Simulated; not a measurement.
# BrH2InOS: a spread of methods and bases

How do the results and run time of BrH2InOS respond when the settings are drawn wide?

Program: an electronic-structure code, Gaussian basis. Level of theory: the settings change from run to run. These are calculated values, not measurements.

## (1) The geometry

An earlier PBE0-D4 in a triple-zeta def2 set relaxation fixed the geometry. In takes a core potential in def2 sets; no spin-orbit term is included.

SMILES `[OH][In]([SH])[Br]`, 6 atoms, charge 0, spin multiplicity 1.

Atoms are counted from 1 here; the program's logs count them from 0.

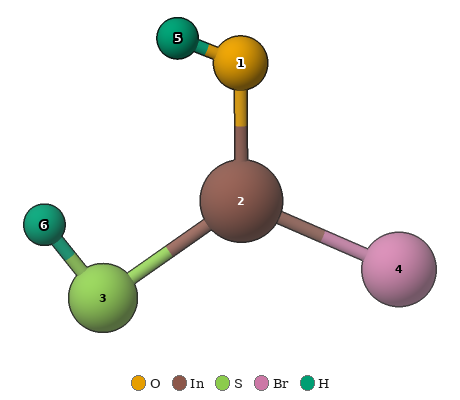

The geometry (oxygen amber, indium brown, sulfur green, bromine pink, hydrogen teal); atoms are numbered from 1 in the order of the file.

Coordinates:

| atom | x (Å) | y (Å) | z (Å) |
| --- | --- | --- | --- |
| O1 | -0.68949 | 1.56773 | -0.46027 |
| In2 | -0.42457 | -0.37783 | -0.28807 |
| S3 | 1.37516 | -1.38229 | 0.87753 |
| Br4 | -2.11629 | -1.75534 | -1.38472 |
| H5 | -0.01006 | 2.08123 | -0.01577 |
| H6 | 1.90735 | -0.19749 | 1.22509 |

## (2) PBE-QIDH/def2-SVP

Options: atoms shaken by 0.08 Å.

The input, in.yaml:

```yaml
crystal:
  periodic: [false, false, false]
  atoms:
    - {symbol: O, position_ang: [-0.673062, 1.454525, -0.433791]}
    - {symbol: In, position_ang: [-0.494869, -0.354162, -0.275845]}
    - {symbol: S, position_ang: [1.488151, -1.320524, 0.860989]}
    - {symbol: Br, position_ang: [-2.204382, -1.726247, -1.354574]}
    - {symbol: H, position_ang: [0.078468, 2.118953, -0.004222]}
    - {symbol: H, position_ang: [2.072500, -0.143757, 1.162607]}
basis:
  gaussian: {orbitals: def2-SVP}
hamiltonian: {xc: {name: PBE-QIDH}}
output: {forces: true}
```

Launch:

```bash
$ dft run in.yaml --threads 4 --pin off --events-out ev --progress --plain --max-ram 10444MiB
```

What it wrote, shortened:

```text
Functional definition: PBE-QIDH
  name "PBE-QIDH"
  cite "Brémond, Sancho-García, Pérez-Jiménez & Adamo, J. Chem. Phys. 141, 031101 (2014) doi:10.1063/1.4890314"
  cite "Perdew, Burke & Ernzerhof, Phys. Rev. Lett. 77, 3865 (1996) doi:10.1103/PhysRevLett.77.3865"
[...]
1035 factors; integrals over basis functions are off by at most 1.1e-3 eV
[...]
mean field -88083.01351405 eV, -3236.9910418305 hartree, gradient 4.9e-6 eV, S^2 0.000000; 0 other end points of the search recorded, 0 dependent functions left out
19 core orbitals not correlated: weight in the atoms' cores, before any rotation towards them, 1.000 or more for the frozen orbitals, at most 0.000 for the correlated occupied ones
reference -88083.01352710 eV, -3236.9910423100 hartree; 22, 22 occupied and 59, 59 virtual orbitals, 1035 factors
second order -19.52994030 eV of doubles, -0.00000000 eV of singles
[...]
Total energy: -88089.52350720 eV, -3237.2302796660 hartree
Atom 0 at    -0.673062     1.454525    -0.433791 Å, force     2.764306     7.719950     1.467392 eV/Å
Atom 1 at    -0.494869    -0.354162    -0.275845 Å, force     1.542936    -4.788027     0.910839 eV/Å
Atom 2 at     1.488151    -1.320524     0.860989 Å, force    -0.692177     0.241611    -0.369138 eV/Å
Atom 3 at    -2.204382    -1.726247    -1.354574 Å, force    -0.074364    -0.133187    -0.006387 eV/Å
Atom 4 at     0.078468     2.118953    -0.004222 Å, force    -3.331023    -2.990476    -1.892938 eV/Å
Atom 5 at     2.072500    -0.143757     1.162607 Å, force    -0.209678    -0.049871    -0.109768 eV/Å
Dipole moment:     0.350195     0.471518     0.242875 e Å
```

It took 2.1 s on 4 threads of Intel Xeon 6975P-C, shared host.

Largest force 8.330 eV/Å, dipole 3.05 D.

## (3) PBE0-DH/def2-SVPD

This run has unrestricted orbitals, a point charge of 0.50 e beside it.

The input, in.yaml:

```yaml
crystal:
  periodic: [false, false, false]
  atoms:
    - {symbol: O, position_ang: [-0.689490, 1.567730, -0.460272]}
    - {symbol: In, position_ang: [-0.424574, -0.377834, -0.288065]}
    - {symbol: S, position_ang: [1.375163, -1.382291, 0.877534]}
    - {symbol: Br, position_ang: [-2.116286, -1.755345, -1.384718]}
    - {symbol: H, position_ang: [-0.010064, 2.081232, -0.015770]}
    - {symbol: H, position_ang: [1.907352, -0.197492, 1.225091]}
basis:
  gaussian: {orbitals: def2-SVPD, point_charges: [{charge: 0.50, position_ang: [4.649, 0.520, -0.341]}]}
magnetization: {spin_polarized: true, initial_magnetization: 0}
hamiltonian: {xc: {name: PBE0-DH}}
output: {forces: true}
```

The command is unchanged.

What it wrote, shortened:

```text
Functional definition: PBE0-DH
  name "PBE0-DH"
  cite "Brémond & Adamo, J. Chem. Phys. 135, 024106 (2011) doi:10.1063/1.3604569"
  cite "Perdew, Burke & Ernzerhof, Phys. Rev. Lett. 77, 3865 (1996) doi:10.1103/PhysRevLett.77.3865"
[...]
1445 factors; integrals over basis functions are off by at most 1.0e-3 eV
[...]
mean field -88101.91598409 eV, -3237.6856947918 hartree, gradient 9.4e-6 eV, S^2 0.000000; 0 other end points of the search recorded, 0 dependent functions left out
19 core orbitals not correlated: weight in the atoms' cores, before any rotation towards them, 1.000 or more for the frozen orbitals, at most 0.000 for the correlated occupied ones
reference -88101.91601423 eV, -3237.6856958993 hartree; 22, 22 occupied and 98, 98 virtual orbitals, 1445 factors
second order -22.63499722 eV of doubles, -0.00000000 eV of singles
[...]
Total energy: -88104.74538888 eV, -3237.7896734999 hartree
Atom 0 at    -0.689490     1.567730    -0.460272 Å, force     0.279032     0.306429     0.093639 eV/Å
Atom 1 at    -0.424574    -0.377834    -0.288065 Å, force    -0.491151    -0.204544    -0.217763 eV/Å
Atom 2 at     1.375163    -1.382291     0.877534 Å, force     0.417559    -0.169725     0.076056 eV/Å
Atom 3 at    -2.116286    -1.755345    -1.384718 Å, force    -0.011424    -0.076056    -0.021686 eV/Å
Atom 4 at    -0.010064     2.081232    -0.015770 Å, force    -0.173393     0.104811    -0.053265 eV/Å
Atom 5 at     1.907352    -0.197492     1.225091 Å, force    -0.032093     0.097189     0.144448 eV/Å
Dipole moment:     0.193596     0.159573     0.268696 e Å
```

Run time: 7 s. Hardware: 4 threads of Intel Xeon 6975P-C, shared host; peak memory 0.91 GiB.

Largest force 0.575 eV/Å, dipole 1.77 D, ⟨S²⟩ 0.000.

## (4) r2SCAN0/STO-3G

This run has charge -1, multiplicity 2, D3(BJ) dispersion.

Changes to in.yaml since step 3:

```diff
@@ -10,5 +10,5 @@
 basis:
-  gaussian: {orbitals: def2-SVPD, point_charges: [{charge: 0.50, position_ang: [4.649, 0.520, -0.341]}]}
-magnetization: {spin_polarized: true, initial_magnetization: 0}
-hamiltonian: {xc: {name: PBE0-DH}}
-output: {forces: true}
+  gaussian: {orbitals: STO-3G}
+total_charge: -1
+magnetization: {spin_polarized: true, initial_magnetization: 1}
+hamiltonian: {xc: {name: r2SCAN0}, dispersion: d3bj}
```

Same command.

What it wrote, shortened:

```text
Warning: the engine holds no damping parameters fitted to this dispersion correction and functional, so the run takes those fitted to r2scan0 beside the three-body term, which d3bj leaves out (hamiltonian.dispersion, under Limitations)
Functional definition: r2SCAN0
  name "r2SCAN0"
  cite "Bursch, Neugebauer, Ehlert & Grimme, J. Chem. Phys. 156, 134105 (2022) doi:10.1063/5.0086040"
  cite "Furness, Kaplan, Ning, Perdew & Sun, J. Phys. Chem. Lett. 11, 8208 (2020) doi:10.1021/acs.jpclett.0c02405"
  cite "Furness, Kaplan, Ning, Perdew & Sun, J. Phys. Chem. Lett. 11, 9248 (2020) doi:10.1021/acs.jpclett.0c03077"
  parent r2scan
[...]
741 factors; integrals over basis functions are off by at most 3.7e-5 eV
[...]
mean field -236749.34690628 eV, -8700.3780243348 hartree, gradient 1.6e-5 eV, S^2 0.759685; 2 other end points of the search recorded, 0 dependent functions left out
reference -236749.34691097 eV, -8700.3780245070 hartree; 56, 55 occupied and 5, 6 virtual orbitals, 741 factors
Total energy: -236749.39996803 eV, -8700.3799743182 hartree
```

Run time: 2 s. Hardware: 4 threads of Intel Xeon 6975P-C, shared host.

⟨S²⟩ 0.760.

## (5) PBE0/ANO-RCC-VTZP

This run has atoms shaken by 0.08 Å, a grid of angular degree 23.

The input, in.yaml:

```yaml
crystal:
  periodic: [false, false, false]
  atoms:
    - {symbol: O, position_ang: [-0.709211, 1.593172, -0.332914]}
    - {symbol: In, position_ang: [-0.329773, -0.335578, -0.158066]}
    - {symbol: S, position_ang: [1.322850, -1.429746, 0.905238]}
    - {symbol: Br, position_ang: [-2.106906, -1.630481, -1.325433]}
    - {symbol: H, position_ang: [-0.112016, 1.984623, -0.145136]}
    - {symbol: H, position_ang: [2.063228, -0.354241, 1.124818]}
basis:
  gaussian: {orbitals: ANO-RCC-VTZP, final_grid: {core_spheres: 8, valence_spheres: 7, degree: 23}}
hamiltonian: {xc: {name: PBE0}}
```

Same command.

What it wrote:

```text
Functional definition: PBE0
  name "PBE0"
  cite "Adamo & Barone, J. Chem. Phys. 110, 6158 (1999) doi:10.1063/1.478522"
  cite "Perdew, Burke & Ernzerhof, Phys. Rev. Lett. 77, 3865 (1996) doi:10.1103/PhysRevLett.77.3865"
  parent pbe
  parameter a = 0.25
  parameter kappa = 0.804
  parameter beta = 0.06672455060314922
  exchange = (1 - a)*pbe_x(kappa = kappa, mu = beta*pi^2/3) + a*exact_x
  correlation = pbe_c(beta = beta)
1937 factors; their error is unknown
mean field evaluation 1: about -243865.0571 eV, gradient 7.0e1 eV
mean field evaluation 2: about -243806.3364 eV, gradient 1.7e2 eV
mean field evaluation 4: about -243873.0321 eV, gradient 1.4e1 eV
mean field evaluation 8: about -243873.4478 eV, gradient 2.1e-1 eV
mean field evaluation 16: about -243873.8156 eV, gradient 1.8e-4 eV
mean field -243873.81564631 eV, -8962.1974213926 hartree, gradient 4.3e-5 eV, S^2 0.000000; 0 other end points of the search recorded, 0 dependent functions left out
reference -243873.81570139 eV, -8962.1974234168 hartree; 55, 55 occupied and 148, 148 virtual orbitals, 1937 factors
Total energy: -243873.81570139 eV, -8962.1974234168 hartree
Relativity: scalar
```

Wall time 3 s (4 threads of Intel Xeon 6975P-C, shared host); peak memory 0.81 GiB.

## (6) B97/def2-mTZVPP

Options: relativity set to scalar.

The input, in.yaml:

```yaml
crystal:
  periodic: [false, false, false]
  atoms:
    - {symbol: O, position_ang: [-0.689490, 1.567730, -0.460272]}
    - {symbol: In, position_ang: [-0.424574, -0.377834, -0.288065]}
    - {symbol: S, position_ang: [1.375163, -1.382291, 0.877534]}
    - {symbol: Br, position_ang: [-2.116286, -1.755345, -1.384718]}
    - {symbol: H, position_ang: [-0.010064, 2.081232, -0.015770]}
    - {symbol: H, position_ang: [1.907352, -0.197492, 1.225091]}
basis:
  gaussian: {orbitals: def2-mTZVPP}
hamiltonian: {xc: {name: B97}, pseudopotentials: {relativity: scalar}}
output: {forces: true}
```

The command is unchanged.

What it wrote, shortened:

```text
Functional definition: B97
  name "B97"
  cite "Becke, J. Chem. Phys. 107, 8554 (1997) doi:10.1063/1.475007"
[...]
      + integral(e_c_pw_opposite_spin*poly(b97_u_opposite, cos0, cos1, cos2))
1310 factors; integrals over basis functions are off by at most 8.5e-4 eV
[...]
mean field -88834.82653041 eV, -3264.6196605843 hartree, gradient 4.0e-5 eV, S^2 0.000000; 0 other end points of the search recorded, 0 dependent functions left out
[...]
reference -88834.82656276 eV, -3264.6196617734 hartree; 41, 41 occupied and 92, 92 virtual orbitals, 1310 factors
Total energy: -88834.82656276 eV, -3264.6196617734 hartree
Relativity: scalar
Atom 0 at    -0.689490     1.567730    -0.460272 Å, force    -0.187854     0.521274    -0.120793 eV/Å
Atom 1 at    -0.424574    -0.377834    -0.288065 Å, force    -0.030421    -0.264234    -0.020168 eV/Å
Atom 2 at     1.375163    -1.382291     0.877534 Å, force     0.252066    -0.310186     0.163927 eV/Å
Atom 3 at    -2.116286    -1.755345    -1.384718 Å, force    -0.221974    -0.182126    -0.144205 eV/Å
Atom 4 at    -0.010064     2.081232    -0.015770 Å, force     0.101706     0.108269     0.065487 eV/Å
Atom 5 at     1.907352    -0.197492     1.225091 Å, force     0.086477     0.127002     0.055752 eV/Å
Dipole moment:     0.429779     0.238529     0.280247 e Å
```

It took 2.5 s on 4 threads of Intel Xeon 6975P-C, shared host.

Largest force 0.567 eV/Å, dipole 2.72 D.

## (7) r2SCANh/def2-mTZVP

Set apart from the defaults: atoms shaken by 0.15 Å, relativity set to none.

The input, in.yaml:

```yaml
crystal:
  periodic: [false, false, false]
  atoms:
    - {symbol: O, position_ang: [-0.538723, 1.199444, -0.350343]}
    - {symbol: In, position_ang: [-0.611637, -0.382066, -0.186290]}
    - {symbol: S, position_ang: [1.482919, -1.372988, 0.897648]}
    - {symbol: Br, position_ang: [-2.120093, -1.704258, -1.530751]}
    - {symbol: H, position_ang: [0.335847, 2.176544, 0.003881]}
    - {symbol: H, position_ang: [2.054851, -0.223382, 1.485854]}
basis:
  gaussian: {orbitals: def2-mTZVP}
hamiltonian: {xc: {name: r2SCANh}, pseudopotentials: {relativity: none}}
```

The command is unchanged.

What it wrote, shortened:

```text
Functional definition: r2SCANh
  name "r2SCANh"
  cite "Bursch, Neugebauer, Ehlert & Grimme, J. Chem. Phys. 156, 134105 (2022) doi:10.1063/5.0086040"
  cite "Furness, Kaplan, Ning, Perdew & Sun, J. Phys. Chem. Lett. 11, 8208 (2020) doi:10.1021/acs.jpclett.0c02405"
  cite "Furness, Kaplan, Ning, Perdew & Sun, J. Phys. Chem. Lett. 11, 9248 (2020) doi:10.1021/acs.jpclett.0c03077"
  parent r2scan
[...]
1230 factors; integrals over basis functions are off by at most 6.2e-4 eV
[...]
mean field -88132.85335081 eV, -3238.8226220487 hartree, gradient 2.1e-5 eV, S^2 0.000000; 0 other end points of the search recorded, 0 dependent functions left out
reference -88132.85336658 eV, -3238.8226226283 hartree; 41, 41 occupied and 83, 83 virtual orbitals, 1230 factors
Total energy: -88132.85336658 eV, -3238.8226226283 hartree
```

Wall time 1.6 s (4 threads of Intel Xeon 6975P-C, shared host).

## (8) r2SCAN50/ANO-RCC-VTZP

This run has atoms shaken by 0.03 Å.

The input, in.yaml:

```yaml
crystal:
  periodic: [false, false, false]
  atoms:
    - {symbol: O, position_ang: [-0.718376, 1.532773, -0.505708]}
    - {symbol: In, position_ang: [-0.390334, -0.393797, -0.228390]}
    - {symbol: S, position_ang: [1.405733, -1.428414, 0.863637]}
    - {symbol: Br, position_ang: [-2.152924, -1.740716, -1.385431]}
    - {symbol: H, position_ang: [-0.033162, 2.070333, -0.040143]}
    - {symbol: H, position_ang: [1.923183, -0.199948, 1.245400]}
basis:
  gaussian: {orbitals: ANO-RCC-VTZP}
hamiltonian: {xc: {name: r2SCAN50}}
```

The command is unchanged.

What it wrote, shortened:

```text
Functional definition: r2SCAN50
  name "r2SCAN50"
  cite "Bursch, Neugebauer, Ehlert & Grimme, J. Chem. Phys. 156, 134105 (2022) doi:10.1063/5.0086040"
  cite "Furness, Kaplan, Ning, Perdew & Sun, J. Phys. Chem. Lett. 11, 8208 (2020) doi:10.1021/acs.jpclett.0c02405"
  cite "Furness, Kaplan, Ning, Perdew & Sun, J. Phys. Chem. Lett. 11, 9248 (2020) doi:10.1021/acs.jpclett.0c03077"
  parent r2scan
[...]
2139 factors; their error is unknown
[...]
mean field -243893.40893541 eV, -8962.9174614862 hartree, gradient 1.3e-5 eV, S^2 0.000000; 0 other end points of the search recorded, 0 dependent functions left out
reference -243893.40895027 eV, -8962.9174620324 hartree; 55, 55 occupied and 148, 148 virtual orbitals, 2139 factors
Total energy: -243893.40895027 eV, -8962.9174620324 hartree
Relativity: scalar
```

Run time: 5.5 s. Hardware: 4 threads of Intel Xeon 6975P-C, shared host; peak memory 0.89 GiB.

## (9) wB97/ANO-RCC-VTZP

Options: unrestricted orbitals, atoms shaken by 0.08 Å, high accuracy, the search for lower states set to full.

The input, in.yaml:

```yaml
crystal:
  periodic: [false, false, false]
  atoms:
    - {symbol: O, position_ang: [-0.785068, 1.607564, -0.573841]}
    - {symbol: In, position_ang: [-0.409856, -0.370099, -0.281450]}
    - {symbol: S, position_ang: [1.452967, -1.446882, 0.962440]}
    - {symbol: Br, position_ang: [-2.168434, -1.822008, -1.351224]}
    - {symbol: H, position_ang: [-0.096432, 2.106735, -0.064592]}
    - {symbol: H, position_ang: [1.876455, -0.302566, 1.267905]}
basis:
  gaussian: {orbitals: ANO-RCC-VTZP}
magnetization: {spin_polarized: true, initial_magnetization: 0}
hamiltonian: {xc: {name: wB97}}
accuracy: high
scf: {lower_state_search: full}
output: {forces: true}
```

The command is unchanged.

What it wrote, shortened:

```text
Functional definition: wB97
  name "wB97"
  cite "Chai & Head-Gordon, J. Chem. Phys. 128, 084106 (2008) doi:10.1063/1.2834918"
  cite "Becke, J. Chem. Phys. 107, 8554 (1997) doi:10.1063/1.475007"
[...]
  # The coefficients of nought are those of the uniform gas.
[...]
      + integral(e_c_pw_opposite_spin*poly(b97_u_opposite, 1, cos1, cos2, cos3, cos4))
3661 factors; integrals over basis functions are off by at most 4.8e-9 eV
866 factors; integrals over basis functions are off by at most 1.7e-9 eV
[...]
mean field -243919.43000154 eV, -8963.8737180289 hartree, gradient 7.1e-8 eV, S^2 0.000000; 0 other end points of the search recorded, 0 dependent functions left out
[...]
reference -243919.42999932 eV, -8963.8737179471 hartree; 55, 55 occupied and 148, 148 virtual orbitals, 3661 factors
Total energy: -243919.42999932 eV, -8963.8737179471 hartree
Relativity: scalar
Atom 0 at    -0.785068     1.607564    -0.573841 Å, force     1.486145    -0.537083     1.114206 eV/Å
Atom 1 at    -0.409856    -0.370099    -0.281450 Å, force    -0.080656    -0.352236    -0.012637 eV/Å
Atom 2 at     1.452967    -1.446882     0.962440 Å, force    -2.156356    -1.622862    -1.485409 eV/Å
Atom 3 at    -2.168434    -1.822008    -1.351224 Å, force     0.701750     0.540713     0.411135 eV/Å
Atom 4 at    -0.096432     2.106735    -0.064592 Å, force    -1.063193    -0.481014    -0.808874 eV/Å
Atom 5 at     1.876455    -0.302566     1.267905 Å, force     1.112309     2.452483     0.781579 eV/Å
Dipole moment:     0.484953     0.257976     0.322033 e Å
```

Run time: 2.4 min. Hardware: 4 threads of Intel Xeon 6975P-C, shared host; peak memory 2.5 GiB.

Largest force 3.081 eV/Å, dipole 3.06 D, ⟨S²⟩ 0.000.

## (10) B97M-V/def2-SVP

The input, in.yaml:

```yaml
crystal:
  periodic: [false, false, false]
  atoms:
    - {symbol: O, position_ang: [-0.689490, 1.567730, -0.460272]}
    - {symbol: In, position_ang: [-0.424574, -0.377834, -0.288065]}
    - {symbol: S, position_ang: [1.375163, -1.382291, 0.877534]}
    - {symbol: Br, position_ang: [-2.116286, -1.755345, -1.384718]}
    - {symbol: H, position_ang: [-0.010064, 2.081232, -0.015770]}
    - {symbol: H, position_ang: [1.907352, -0.197492, 1.225091]}
basis:
  gaussian: {orbitals: def2-SVP}
hamiltonian: {xc: {name: B97M-V}}
```

Launched as before.

What it wrote, shortened:

```text
Functional definition: B97M-V
  name "B97M-V"
  cite "Mardirossian & Head-Gordon, J. Chem. Phys. 142, 074111 (2015) doi:10.1063/1.4907719"
  cite "Becke, J. Chem. Phys. 107, 8554 (1997) doi:10.1063/1.475007"
  cite "Vydrov & Van Voorhis, J. Chem. Phys. 133, 244103 (2010) doi:10.1063/1.3521275"
  # Of w^i u^j: cxij and so on, Table III.
[...]
  gx(w, u) = cx00 + cx01*u + cx02*u^2 + (cx10 + cx11*u)*w
  gss(w, u) = css00 + css02*u^2 + css10*w + (css32*w^3 + css42*w^4)*u^2
  gos(w, u) = cos00 + cos01*u + cos03*u^3 + cos10*w + cos32*w^3*u^2
[...]
      + integral(e_c_pw_mod_opposite_spin*gos(b97_w_opposite, b97_u_opposite)) + vv10(b, c)
1125 factors; their error is unknown
[...]
mean field -88108.39000820 eV, -3237.9236107896 hartree, gradient 4.9e-5 eV, S^2 0.000000; 0 other end points of the search recorded, 0 dependent functions left out
reference -88108.39007104 eV, -3237.9236130991 hartree; 41, 41 occupied and 59, 59 virtual orbitals, 1125 factors
Total energy: -88108.39007104 eV, -3237.9236130991 hartree
```

Run time: 1.8 s. Hardware: 4 threads of Intel Xeon 6975P-C, shared host.

## (11) The runs in one table

| level | charge | multiplicity | geometry | functions | energy (eV) | time |
| --- | --- | --- | --- | --- | --- | --- |
| PBE-QIDH/def2-SVP | 0 | 1 | shaken | 100 | -88089.524 | 2.1 s |
| PBE0-DH/def2-SVPD | 0 | 1 | relaxed, point charge | 139 | -88104.745 | 7 s |
| r2SCAN0/STO-3G | -1 | 2 | relaxed | 61 | -236749.400 | 2 s |
| PBE0/ANO-RCC-VTZP | 0 | 1 | shaken | 203 | -243873.816 | 3 s |
| B97/def2-mTZVPP | 0 | 1 | relaxed | 133 | -88834.827 | 2.5 s |
| r2SCANh/def2-mTZVP | 0 | 1 | shaken | 124 | -88132.853 | 1.6 s |
| r2SCAN50/ANO-RCC-VTZP | 0 | 1 | shaken | 203 | -243893.409 | 5.5 s |
| wB97/ANO-RCC-VTZP | 0 | 1 | shaken | 203 | -243919.430 | 2.4 min |
| B97M-V/def2-SVP | 0 | 1 | relaxed | 100 | -88108.390 | 1.8 s |

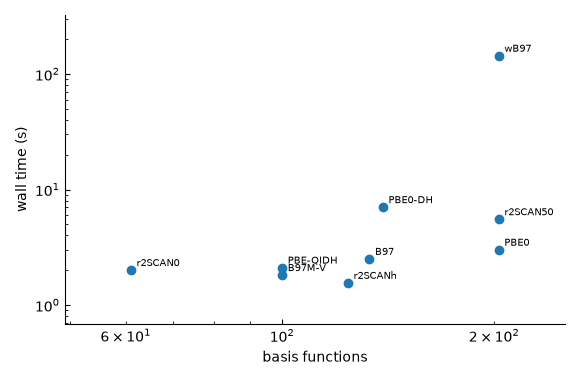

Wall time against the number of basis functions (shared host).

## (12) Outcome

| quantity | value |
| --- | --- |
| runs | 9 |
| quickest | r2SCANh/def2-mTZVP, 1.6 s |
| slowest | wB97/ANO-RCC-VTZP, 2.4 min |
| spread of total energies, same state and geometry | 726.4 eV |

Run time spans a factor of 93, from r2SCANh/def2-mTZVP to wB97/ANO-RCC-VTZP. The jobs differ in tasks and options as well as level. The totals spread over 726 eV; they can't be compared across methods or bases. Some of these runs are scalar-relativistic and others not, which shifts the totals of all-electron atoms past neon by several eV an atom and more; core potentials, where a basis has them, take the core out of the total altogether. At the PBE0-D4/def2-TZVP geometry and in the same state, the sound runs without point charges leave forces up to 0.57 eV/Å (B97/def2-mTZVPP), against 8.3 eV/Å where the atoms were moved.
